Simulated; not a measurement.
# C22H26O4: single points with varied inputs

Aim: run C22H26O4 under a spread of inputs, and see what each costs and gives.

Computed with an electronic-structure code, Gaussian basis. Level: the settings change from run to run.

## (1) The molecule

An earlier r2SCAN-D4/def2-SVP relaxation fixed the geometry.

SMILES `CCC(CC(C)c1ccc(OC(C)=O)cc1)c1ccc(OC(C)=O)cc1`, 52 atoms, charge 0, spin multiplicity 1.

Atoms are counted from 1 here; the program's logs count them from 0.

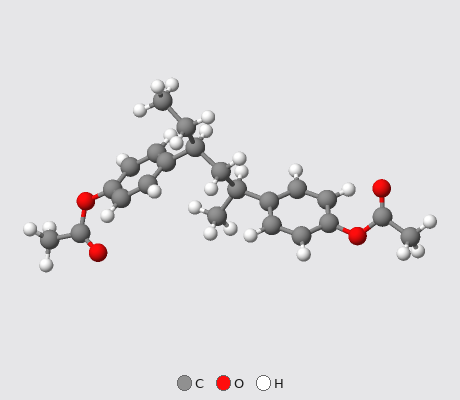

The geometry (carbon grey, oxygen red, hydrogen white).

## (2) SVWN5/6-31++G**

Options: atoms shaken by 0.15 Å, density fitting with def2-universal-jkfit, the search for lower states set to off.

in.yaml

```yaml
crystal:
  periodic: [false, false, false]
  atoms:
    - {symbol: C, position_ang: [2.204814, -3.996862, 0.949490]}
    - {symbol: C, position_ang: [1.052521, -2.851438, 1.303853]}
    - {symbol: C, position_ang: [0.809301, -1.777700, 0.216238]}
    - {symbol: C, position_ang: [-0.032388, -1.020897, 0.405675]}
    - {symbol: C, position_ang: [-0.714943, 0.336615, -0.446316]}
    - {symbol: C, position_ang: [0.121903, 1.391565, -0.743605]}
    - {symbol: C, position_ang: [-2.136129, 0.278717, -0.608097]}
    - {symbol: C, position_ang: [-2.781212, 1.004165, 0.649240]}
    - {symbol: C, position_ang: [-4.304808, 1.393983, 0.792903]}
    - {symbol: C, position_ang: [-4.872705, 1.006520, -0.396265]}
    - {symbol: O, position_ang: [-6.280688, 1.330142, 0.038996]}
    - {symbol: C, position_ang: [-7.291505, 0.486214, -0.004847]}
    - {symbol: C, position_ang: [-8.522485, 1.198762, 0.002190]}
    - {symbol: O, position_ang: [-7.142774, -0.977450, -0.622041]}
    - {symbol: C, position_ang: [-4.422763, 0.022778, -1.396091]}
    - {symbol: C, position_ang: [-2.960900, -0.039220, -1.585843]}
    - {symbol: C, position_ang: [2.235091, -1.198601, 0.176473]}
    - {symbol: C, position_ang: [3.096233, -1.091232, -1.601499]}
    - {symbol: C, position_ang: [4.466116, -0.243479, -1.039458]}
    - {symbol: C, position_ang: [4.722370, 0.217751, -0.191602]}
    - {symbol: O, position_ang: [5.857130, 0.992086, -0.109704]}
    - {symbol: C, position_ang: [6.043782, 2.390675, -0.098214]}
    - {symbol: C, position_ang: [7.446283, 2.876177, -0.576182]}
    - {symbol: O, position_ang: [5.097061, 3.256808, 0.273938]}
    - {symbol: C, position_ang: [4.129429, 0.414994, 1.267084]}
    - {symbol: C, position_ang: [2.541580, -0.099453, 1.076714]}
    - {symbol: H, position_ang: [2.813034, -3.457406, 1.340785]}
    - {symbol: H, position_ang: [2.213404, -4.664345, 1.809571]}
    - {symbol: H, position_ang: [2.183519, -4.371856, 0.069484]}
    - {symbol: H, position_ang: [0.968648, -2.407386, 2.296354]}
    - {symbol: H, position_ang: [-0.074928, -3.728629, 1.087441]}
    - {symbol: H, position_ang: [0.942546, -2.397357, -0.635220]}
    - {symbol: H, position_ang: [-1.148095, -1.557500, 0.952085]}
    - {symbol: H, position_ang: [-0.292473, -0.394779, 1.494863]}
    - {symbol: H, position_ang: [-0.643495, -0.574256, -1.610578]}
    - {symbol: H, position_ang: [-0.387969, 1.888107, -1.777706]}
    - {symbol: H, position_ang: [1.001936, 0.906667, -1.228352]}
    - {symbol: H, position_ang: [-0.143739, 1.819768, -0.070717]}
    - {symbol: H, position_ang: [-1.914901, 1.616359, 1.114000]}
    - {symbol: H, position_ang: [-4.129721, 1.814563, 1.647642]}
    - {symbol: H, position_ang: [-8.690290, 1.955023, -0.695827]}
    - {symbol: H, position_ang: [-8.639072, 1.746962, 0.980724]}
    - {symbol: H, position_ang: [-9.689710, 0.402912, 0.166952]}
    - {symbol: H, position_ang: [-5.536149, -0.038352, -2.126116]}
    - {symbol: H, position_ang: [-2.891226, -0.599531, -2.254292]}
    - {symbol: H, position_ang: [2.752159, -1.537023, -1.914306]}
    - {symbol: H, position_ang: [4.795043, -0.526450, -1.945955]}
    - {symbol: H, position_ang: [7.201650, 2.627874, -1.445396]}
    - {symbol: H, position_ang: [8.071849, 2.232677, 0.567869]}
    - {symbol: H, position_ang: [7.327204, 4.218035, -0.166660]}
    - {symbol: H, position_ang: [4.424535, 0.981197, 1.826180]}
    - {symbol: H, position_ang: [2.273852, -0.135611, 2.284225]}
basis:
  gaussian: {orbitals: "6-31++G**", fitting: {mean_field: def2-universal-jkfit}}
hamiltonian: {xc: {name: SVWN5}}
scf: {lower_state_search: off}
```

The run is started by

```
$ dft run in.yaml --threads 2 --pin off --events-out ev --progress --plain --max-ram 32768MiB --backend cuda --devices 0, --max-vram 18GiB
```

The log of the run:

```text
Functional definition: SVWN5
  name "SVWN5"
  cite "Dirac, Proc. Camb. Phil. Soc. 26, 376 (1930) doi:10.1017/S0305004100016108"
  cite "Slater, Phys. Rev. 81, 385 (1951) doi:10.1103/PhysRev.81.385"
  cite "Vosko, Wilk & Nusair, Can. J. Phys. 58, 1200 (1980) doi:10.1139/p80-159"
  exchange = slater_x
  correlation = vwn5_c
these checks for a lower state are left out or cut short: stability, starts, cluster_reference, orbital_swaps, neighbouring_geometries, increment
2426 factors; integrals over basis functions are off by at most 3.6e-1 eV
mean field evaluation 1: about -31009.7091 eV, gradient 1.9e2 eV
mean field evaluation 2: about -30401.5955 eV, gradient 4.5e2 eV
mean field evaluation 4: about -31020.4991 eV, gradient 1.3e2 eV
mean field evaluation 8: about -31088.7865 eV, gradient 6.5e1 eV
mean field evaluation 16: about -31099.0111 eV, gradient 6.6e-1 eV
mean field evaluation 32: about -31098.9899 eV, gradient 1.0e-4 eV
mean field -31098.98990571 eV, -1142.8667993822 hartree, gradient 5.8e-6 eV, S^2 0.000000; 0 other end points of the search recorded, 0 dependent functions left out
reference -31098.99010601 eV, -1142.8668067434 hartree; 95, 95 occupied and 555, 555 virtual orbitals, 2426 factors
Total energy: -31098.99010601 eV, -1142.8668067434 hartree
Checks for a lower state left out: stability, starts, cluster_reference, orbital_swaps, neighbouring_geometries, increment
```

Wall time 10 s (1 × H100 (card shared with other runs) with 2 threads of AMD EPYC 7R13, shared host).

## (3) PBE0/aug-cc-pVDZ

Options: unrestricted orbitals, atoms shaken by 0.03 Å, density fitting with def2-universal-jkfit, D4 dispersion, the search for lower states set to light.

in.yaml

```yaml
crystal:
  periodic: [false, false, false]
  atoms:
    - {symbol: C, position_ang: [2.212947, -3.922024, 1.071318]}
    - {symbol: C, position_ang: [1.118217, -2.996973, 1.307891]}
    - {symbol: C, position_ang: [0.936943, -1.870795, 0.204675]}
    - {symbol: C, position_ang: [-0.291899, -0.957642, 0.556889]}
    - {symbol: C, position_ang: [-0.718922, -0.006784, -0.657443]}
    - {symbol: C, position_ang: [0.159844, 1.248934, -0.765375]}
    - {symbol: C, position_ang: [-2.177297, 0.318029, -0.493502]}
    - {symbol: C, position_ang: [-2.663974, 1.090745, 0.648918]}
    - {symbol: C, position_ang: [-4.009628, 1.355082, 0.727288]}
    - {symbol: C, position_ang: [-4.936418, 0.926906, -0.227506]}
    - {symbol: O, position_ang: [-6.291151, 1.290741, 0.001260]}
    - {symbol: C, position_ang: [-7.288506, 0.371625, -0.150486]}
    - {symbol: C, position_ang: [-8.597849, 1.115793, 0.036618]}
    - {symbol: O, position_ang: [-7.117329, -0.804951, -0.399843]}
    - {symbol: C, position_ang: [-4.506523, 0.176876, -1.304547]}
    - {symbol: C, position_ang: [-3.154991, -0.129386, -1.430285]}
    - {symbol: C, position_ang: [2.211676, -1.094876, 0.090804]}
    - {symbol: C, position_ang: [2.968437, -1.086644, -1.154577]}
    - {symbol: C, position_ang: [4.105438, -0.382450, -1.239811]}
    - {symbol: C, position_ang: [4.540857, 0.425444, -0.214968]}
    - {symbol: O, position_ang: [5.770936, 1.127066, -0.370274]}
    - {symbol: C, position_ang: [5.903631, 2.416100, -0.083315]}
    - {symbol: C, position_ang: [7.219752, 2.867397, -0.366483]}
    - {symbol: O, position_ang: [4.944385, 3.104150, 0.311942]}
    - {symbol: C, position_ang: [3.863915, 0.492741, 0.985152]}
    - {symbol: C, position_ang: [2.680851, -0.213806, 1.107190]}
    - {symbol: H, position_ang: [3.144294, -3.368042, 1.088537]}
    - {symbol: H, position_ang: [2.213250, -4.678119, 1.767122]}
    - {symbol: H, position_ang: [2.110637, -4.405709, 0.060364]}
    - {symbol: H, position_ang: [1.187124, -2.426316, 2.221875]}
    - {symbol: H, position_ang: [0.100906, -3.481745, 1.378815]}
    - {symbol: H, position_ang: [0.762679, -2.355638, -0.766768]}
    - {symbol: H, position_ang: [-1.193620, -1.709989, 0.732610]}
    - {symbol: H, position_ang: [-0.189147, -0.382475, 1.414750]}
    - {symbol: H, position_ang: [-0.614996, -0.596464, -1.584364]}
    - {symbol: H, position_ang: [-0.339517, 1.951986, -1.480634]}
    - {symbol: H, position_ang: [1.135604, 0.974954, -0.978271]}
    - {symbol: H, position_ang: [0.108218, 1.784211, 0.161169]}
    - {symbol: H, position_ang: [-1.960917, 1.372596, 1.344712]}
    - {symbol: H, position_ang: [-4.419489, 1.943032, 1.555092]}
    - {symbol: H, position_ang: [-8.746233, 1.868566, -0.696449]}
    - {symbol: H, position_ang: [-8.619231, 1.592596, 1.048879]}
    - {symbol: H, position_ang: [-9.410636, 0.298206, 0.020351]}
    - {symbol: H, position_ang: [-5.231750, -0.203888, -2.045138]}
    - {symbol: H, position_ang: [-2.832304, -0.689753, -2.293432]}
    - {symbol: H, position_ang: [2.653610, -1.755954, -1.947564]}
    - {symbol: H, position_ang: [4.696754, -0.364481, -2.149234]}
    - {symbol: H, position_ang: [7.576749, 2.677824, -1.388683]}
    - {symbol: H, position_ang: [7.954100, 2.361878, 0.359387]}
    - {symbol: H, position_ang: [7.288611, 3.969599, -0.193521]}
    - {symbol: H, position_ang: [4.162750, 1.146683, 1.834884]}
    - {symbol: H, position_ang: [2.083784, -0.145747, 2.090299]}
basis:
  gaussian: {orbitals: aug-cc-pVDZ, fitting: {mean_field: def2-universal-jkfit}}
magnetization: {spin_polarized: true, initial_magnetization: 0}
hamiltonian: {xc: {name: PBE0}, dispersion: d4}
scf: {lower_state_search: light}
```

The command is unchanged.

The log of the run:

```text
Functional definition: PBE0
  name "PBE0"
  cite "Adamo & Barone, J. Chem. Phys. 110, 6158 (1999) doi:10.1063/1.478522"
  cite "Perdew, Burke & Ernzerhof, Phys. Rev. Lett. 77, 3865 (1996) doi:10.1103/PhysRevLett.77.3865"
  parent pbe
  parameter a = 0.25
  parameter kappa = 0.804
  parameter beta = 0.06672455060314922
  exchange = (1 - a)*pbe_x(kappa = kappa, mu = beta*pi^2/3) + a*exact_x
  correlation = pbe_c(beta = beta)
2426 factors; integrals over basis functions are off by at most 2.6e-1 eV
mean field evaluation 1: about -31351.4931 eV, gradient 9.3e1 eV
mean field evaluation 2: about -31328.6882 eV, gradient 1.2e2 eV
mean field evaluation 4: about -31392.8463 eV, gradient 8.9e0 eV
mean field evaluation 8: about -31393.1860 eV, gradient 5.5e-1 eV
mean field evaluation 16: about -31393.1873 eV, gradient 3.8e-4 eV
mean field -31393.18730709 eV, -1153.6783544688 hartree, gradient 3.7e-5 eV, S^2 0.000000; 0 other end points of the search recorded, 0 dependent functions left out
reference -31393.18746708 eV, -1153.6783603484 hartree; 95, 95 occupied and 737, 737 virtual orbitals, 2426 factors
Total energy: -31394.70855659 eV, -1153.7342593570 hartree
```

It took 16 s on 1 × H100 (card shared with other runs) with 2 threads of AMD EPYC 7R13, shared host.

⟨S²⟩ 0.000.

(Continued in part 2 of 2.)
